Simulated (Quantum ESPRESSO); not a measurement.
# The crystal structure of InAgTe₂

InAgTe₂ in the tetragonal space group I4̄2d; a = 6.362 Å and c = 12.605 Å. Cell and atoms were relaxed with LDA in Quantum ESPRESSO.

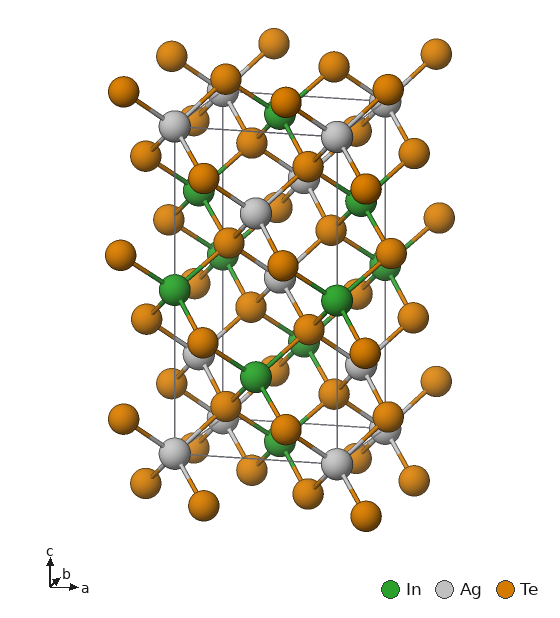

The frame is the conventional cell. Atoms beyond the cell are drawn where they complete the neighbours of those inside.

Each In has four Te neighbours, 2.78 Å away, at the corners of a tetrahedron. Around each Ag lie four Te, at the corners of a regular tetrahedron, 2.71 Å away. The InTe₄ tetrahedra share corners with one another. The AgTe₄ tetrahedra share corners with one another. Each Te is bound to two Ag and two In. The bonds link all atoms into one three-dimensional net.

The conventional cell holds 4 formula units in 510.1 Å³, which makes a density of 6.22 g/cm³.

Run time: 22 min on 4 MPI ranks of Arm Neoverse V1, shared host (Quantum ESPRESSO's pw.x, cell relaxation, LDA, InAgTe2, 8 atoms, k-mesh 6×6×6, cutoff 612.3 eV).

[This study's Quantum ESPRESSO runs used version 7.5.]
